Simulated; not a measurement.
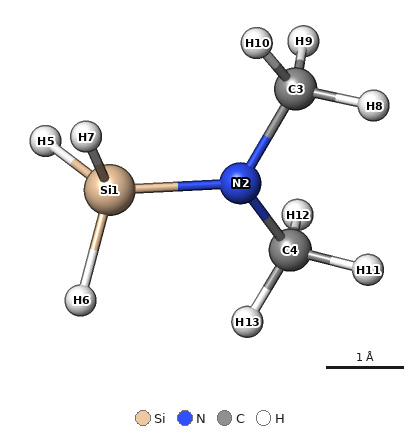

Figure 1. The input geometry (ball-and-stick view, seen at a tilt; atoms are numbered from 1 in the order of the input).

# Geometry relaxation, with input and output: C$_{2}$H$_{9}$NSi

C$_{2}$H$_{9}$NSi, computed with RKS PBE0-D4/def2-TZVP.

Figures and captions count atoms from 1; the log counts them from 0 in places.

## Input file
```yaml
crystal:
  periodic: [false, false, false]
  atoms:
    - {symbol: Si, position_ang: [0.381049, 1.688399, 0.377787]}
    - {symbol: N, position_ang: [-0.128773, 0.114588, -0.092211]}
    - {symbol: C, position_ang: [0.170002, -0.394189, -1.408981]}
    - {symbol: C, position_ang: [-1.290887, -0.493626, 0.509163]}
    - {symbol: H, position_ang: [-0.431629, 2.813460, -0.182880]}
    - {symbol: H, position_ang: [0.293525, 1.772081, 1.859194]}
    - {symbol: H, position_ang: [1.779272, 1.873351, -0.091223]}
    - {symbol: H, position_ang: [0.330738, -1.478803, -1.371236]}
    - {symbol: H, position_ang: [-0.638435, -0.203838, -2.130832]}
    - {symbol: H, position_ang: [1.082949, 0.062605, -1.797446]}
    - {symbol: H, position_ang: [-1.157536, -1.580105, 0.582826]}
    - {symbol: H, position_ang: [-2.210952, -0.310842, -0.066103]}
    - {symbol: H, position_ang: [-1.443716, -0.109392, 1.520122]}
basis:
  gaussian: {orbitals: def2-TZVP}
hamiltonian: {xc: pbe0, dispersion: d4}
relax: {f_tol: 0.005, max_steps: 200}
```

Command:
```bash
dft run in.yaml --threads 8 --pin off --events-out ev --progress --plain --max-ram 19148MiB
```

## Output
```
Functional definition: PBE0
  name "PBE0"
  cite "Adamo & Barone, J. Chem. Phys. 110, 6158 (1999) doi:10.1063/1.478522"
  cite "Perdew, Burke & Ernzerhof, Phys. Rev. Lett. 77, 3865 (1996) doi:10.1103/PhysRevLett.77.3865"
  parent pbe
  parameter a = 0.25
  parameter kappa = 0.804
  parameter beta = 0.06672455060314922
  exchange = (1 - a)*pbe_x(kappa = kappa, mu = beta*pi^2/3) + a*exact_x
  correlation = pbe_c(beta = beta)
1179 factors; their error is unknown
mean field evaluation 1: about -11574.2685 eV, gradient 6.0e1 eV
mean field evaluation 2: about -11563.9830 eV, gradient 8.8e1 eV
mean field evaluation 4: about -11582.1766 eV, gradient 4.5e0 eV
mean field evaluation 8: about -11582.2162 eV, gradient 2.4e-2 eV
mean field evaluation 16: about -11582.2417 eV, gradient 1.2e-5 eV
mean field -11582.24168355 eV, -425.6395311451 hartree, gradient 1.2e-5 eV, S^2 0.000000; 0 other end points of the search recorded, 0 dependent functions left out
the calculation of the forces begins
reference -11582.24171854 eV, -425.6395324308 hartree; 21, 21 occupied and 163, 163 virtual orbitals, 1179 factors
relax step   1: F+E_penalty+E_count = -11582.45166198 eV  Δ(F+E_penalty+E_count) = +0.000e0 eV  max|allowed force component| = 6.582e-2 eV/Å  Δτ_max = 0.0000 Å  (27 SCF iters, accepted)
these checks for a lower state are left out or cut short: starts, cluster_reference, orbital_swaps, neighbouring_geometries, increment
1179 factors; their error is unknown
mean field -11582.24187526 eV, -425.6395381902 hartree, gradient 5.6e-6 eV, S^2 0.000000; 0 other end points of the search recorded, 0 dependent functions left out
the calculation of the forces begins
reference -11582.24191024 eV, -425.6395394759 hartree; 21, 21 occupied and 163, 163 virtual orbitals, 1179 factors
relax step   2: F+E_penalty+E_count = -11582.45182218 eV  Δ(F+E_penalty+E_count) = -1.602e-4 eV  max|allowed force component| = 2.967e-2 eV/Å  Δτ_max = 0.0039 Å  (32 SCF iters, accepted)
these checks for a lower state are left out or cut short: starts, cluster_reference, orbital_swaps, neighbouring_geometries, increment
1179 factors; their error is unknown
mean field -11582.24195352 eV, -425.6395410664 hartree, gradient 5.6e-6 eV, S^2 0.000000; 0 other end points of the search recorded, 0 dependent functions left out
the calculation of the forces begins
reference -11582.24198851 eV, -425.6395423520 hartree; 21, 21 occupied and 163, 163 virtual orbitals, 1179 factors
relax step   3: F+E_penalty+E_count = -11582.45190649 eV  Δ(F+E_penalty+E_count) = -8.432e-5 eV  max|allowed force component| = 9.549e-3 eV/Å  Δτ_max = 0.0052 Å  (31 SCF iters, accepted)
these checks for a lower state are left out or cut short: starts, cluster_reference, orbital_swaps, neighbouring_geometries, increment
1179 factors; their error is unknown
mean field evaluation 32: about -11582.2171 eV, gradient 4.2e-1 eV
mean field -11582.24199600 eV, -425.6395426273 hartree, gradient 5.6e-6 eV, S^2 0.000000; 0 other end points of the search recorded, 0 dependent functions left out
the calculation of the forces begins
reference -11582.24203098 eV, -425.6395439131 hartree; 21, 21 occupied and 163, 163 virtual orbitals, 1179 factors
relax step   4: F+E_penalty+E_count = -11582.45192400 eV  Δ(F+E_penalty+E_count) = -1.751e-5 eV  max|allowed force component| = 4.417e-3 eV/Å  Δτ_max = 0.0031 Å  (32 SCF iters, accepted)
```

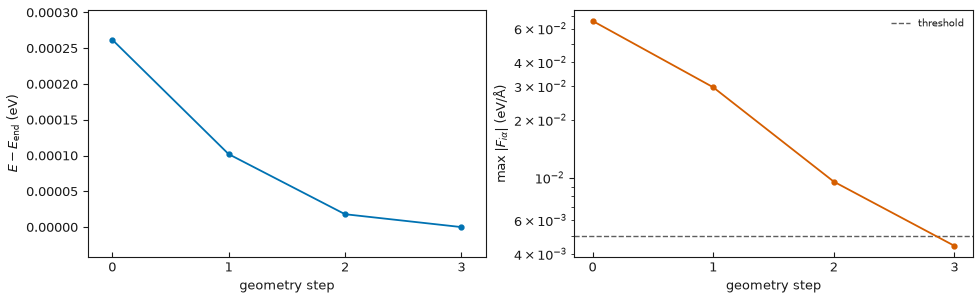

Figure 2. Progress of the relaxation, step by step (the first geometry is step 0 here and step 1 in the log). After 3 geometry steps the energy has fallen by next to nothing (0.0 eV). The largest force component goes from 0.066 to 0.0044 eV/Å. The largest moves after the best rigid fit, 0.011 Å, are those of N2, H5, H9 and H12. By element the largest moves are H 0.011 Å, N 0.010 Å, Si 0.003 Å, C 0.001 Å. (Atoms are counted from 1 in the order of the input.)

```
1179 factors; their error is unknown
mean field -11582.24199600 eV, -425.6395426273 hartree, gradient 5.6e-6 eV, S^2 0.000000; 1 other end points of the search recorded, 0 dependent functions left out
the calculation of the forces begins
reference -11582.24203098 eV, -425.6395439131 hartree; 21, 21 occupied and 163, 163 virtual orbitals, 1179 factors
Total energy: -11582.45195899 eV, -425.6472586249 hartree
Atom 0 at     0.379054     1.688385     0.376257 Å, force     0.000470     0.004417     0.000571 eV/Å
Atom 1 at    -0.136102     0.119783    -0.097463 Å, force    -0.000541     0.002731    -0.000313 eV/Å
Atom 2 at     0.170121    -0.394290    -1.409541 Å, force    -0.001560    -0.000976    -0.004132 eV/Å
Atom 3 at    -1.291430    -0.493822     0.509408 Å, force    -0.004413    -0.001182    -0.000442 eV/Å
Atom 4 at    -0.426910     2.821726    -0.178859 Å, force     0.000501    -0.000941     0.000328 eV/Å
Atom 5 at     0.292145     1.771027     1.858187 Å, force     0.000568    -0.001404    -0.000492 eV/Å
Atom 6 at     1.777968     1.872182    -0.092533 Å, force    -0.000280    -0.001458     0.000585 eV/Å
Atom 7 at     0.328995    -1.479075    -1.367923 Å, force     0.000861    -0.000215     0.000945 eV/Å
Atom 8 at    -0.632537    -0.206266    -2.139218 Å, force     0.001098    -0.000454     0.002405 eV/Å
Atom 9 at     1.086047     0.060177    -1.793987 Å, force    -0.000397     0.000003    -0.000020 eV/Å
Atom 10 at    -1.154811    -1.580123     0.580240 Å, force     0.001157    -0.000194     0.000563 eV/Å
Atom 11 at    -2.217367    -0.314193    -0.058411 Å, force     0.002652    -0.000347     0.000386 eV/Å
Atom 12 at    -1.439565    -0.111820     1.522023 Å, force    -0.000116     0.000020    -0.000384 eV/Å
Dipole moment:    -0.100314    -0.166850    -0.085058 e Å
```

## Trajectory as extended XYZ (Å, eV, eV/Å), 4 frames, from step=1 to step=4
```
13
Properties=species:S:1:pos:R:3:forces:R:3 step=1 energy=-11582.45166
Si    0.3810    1.6884    0.3778   -0.0185  -0.0658  -0.0175
N    -0.1288    0.1146   -0.0922   -0.0050   0.0384  -0.0009
C     0.1700   -0.3942   -1.4090    0.0084   0.0007   0.0397
C    -1.2909   -0.4936    0.5092    0.0412   0.0029  -0.0028
H    -0.4316    2.8135   -0.1829    0.0027   0.0134   0.0028
H     0.2935    1.7721    1.8592    0.0001   0.0071   0.0043
H     1.7793    1.8734   -0.0912    0.0039   0.0073  -0.0007
H     0.3307   -1.4788   -1.3712   -0.0033  -0.0013  -0.0076
H    -0.6384   -0.2038   -2.1308   -0.0045  -0.0018  -0.0152
H     1.0829    0.0626   -1.7974    0.0009   0.0018  -0.0020
H    -1.1575   -1.5801    0.5828   -0.0082  -0.0017  -0.0012
H    -2.2110   -0.3108   -0.0661   -0.0159  -0.0025  -0.0004
H    -1.4437   -0.1094    1.5201   -0.0018   0.0016   0.0015
13
Properties=species:S:1:pos:R:3:forces:R:3 step=2 energy=-11582.45182
Si    0.3803    1.6879    0.3772   -0.0098  -0.0297  -0.0090
N    -0.1308    0.1156   -0.0937   -0.0047   0.0241  -0.0017
C     0.1702   -0.3946   -1.4091    0.0031   0.0021   0.0184
C    -1.2910   -0.4941    0.5094    0.0188   0.0032  -0.0021
H    -0.4297    2.8165   -0.1812   -0.0004   0.0036  -0.0001
H     0.2930    1.7732    1.8587    0.0002  -0.0009   0.0021
H     1.7786    1.8744   -0.0916    0.0021  -0.0008  -0.0005
H     0.3296   -1.4794   -1.3712   -0.0010  -0.0004  -0.0009
H    -0.6361   -0.2042   -2.1338   -0.0013  -0.0006  -0.0058
H     1.0844    0.0612   -1.7961    0.0006   0.0005  -0.0007
H    -1.1578   -1.5807    0.5817   -0.0012  -0.0005  -0.0008
H    -2.2132   -0.3115   -0.0631   -0.0060  -0.0009   0.0002
H    -1.4420   -0.1108    1.5210   -0.0005   0.0004   0.0009
13
Properties=species:S:1:pos:R:3:forces:R:3 step=3 energy=-11582.45191
Si    0.3790    1.6879    0.3762    0.0044   0.0095   0.0037
N    -0.1343    0.1185   -0.0962   -0.0058  -0.0040  -0.0046
C     0.1704   -0.3942   -1.4093   -0.0032  -0.0009  -0.0043
C    -1.2911   -0.4938    0.5097   -0.0049  -0.0011  -0.0020
H    -0.4286    2.8196   -0.1803    0.0019  -0.0012   0.0014
H     0.2923    1.7715    1.8581   -0.0008  -0.0004  -0.0006
H     1.7779    1.8726   -0.0922   -0.0008  -0.0004  -0.0006
H     0.3287   -1.4792   -1.3693    0.0010  -0.0002   0.0021
H    -0.6329   -0.2048   -2.1379    0.0022  -0.0004   0.0030
H     1.0862    0.0603   -1.7941   -0.0003  -0.0003   0.0006
H    -1.1562   -1.5803    0.5803    0.0023  -0.0001   0.0004
H    -2.2163   -0.3126   -0.0590    0.0035  -0.0003   0.0012
H    -1.4396   -0.1117    1.5222    0.0005  -0.0002  -0.0005
13
Properties=species:S:1:pos:R:3:forces:R:3 step=4 energy=-11582.45192
Si    0.3791    1.6884    0.3763    0.0005   0.0044   0.0006
N    -0.1361    0.1198   -0.0975   -0.0005   0.0027  -0.0003
C     0.1701   -0.3943   -1.4095   -0.0016  -0.0010  -0.0041
C    -1.2914   -0.4938    0.5094   -0.0044  -0.0012  -0.0004
H    -0.4269    2.8217   -0.1789    0.0005  -0.0009   0.0003
H     0.2921    1.7710    1.8582    0.0006  -0.0014  -0.0005
H     1.7780    1.8722   -0.0925   -0.0003  -0.0015   0.0006
H     0.3290   -1.4791   -1.3679    0.0009  -0.0002   0.0009
H    -0.6325   -0.2063   -2.1392    0.0011  -0.0005   0.0024
H     1.0860    0.0602   -1.7940   -0.0004   0.0000   0.0000
H    -1.1548   -1.5801    0.5802    0.0012  -0.0002   0.0006
H    -2.2174   -0.3142   -0.0584    0.0027  -0.0003   0.0004
H    -1.4396   -0.1118    1.5220   -0.0001   0.0000  -0.0004
```

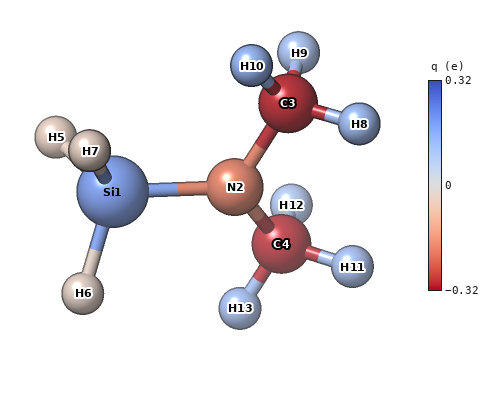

Figure 3. Mulliken charges, as the colour of each atom (ball-and-stick view, seen at a tilt; atoms are numbered from 1 in the order of the input). By element: Si +0.19, N −0.20, C −0.30 and H −0.05 to +0.13 e.

## Results in brief

| quantity | value |
| --- | --- |
| outcome | converged |
| total energy | −11582.4520 eV |
| mean-field energy | −11582.2420 eV |
| dispersion energy | −0.2099 eV |
| SCF solution under orbital rotations | stable |
| largest force (length of the vector) at the end | 0.005 eV/Å |
| dipole moment | 1.02 D |
| hardware | 8 threads of Arm Neoverse V1, 23 GiB of memory available, shared host |
| wall time | 7.5 s (CPU time 50 s) |
| peak memory | 0.65 GiB |
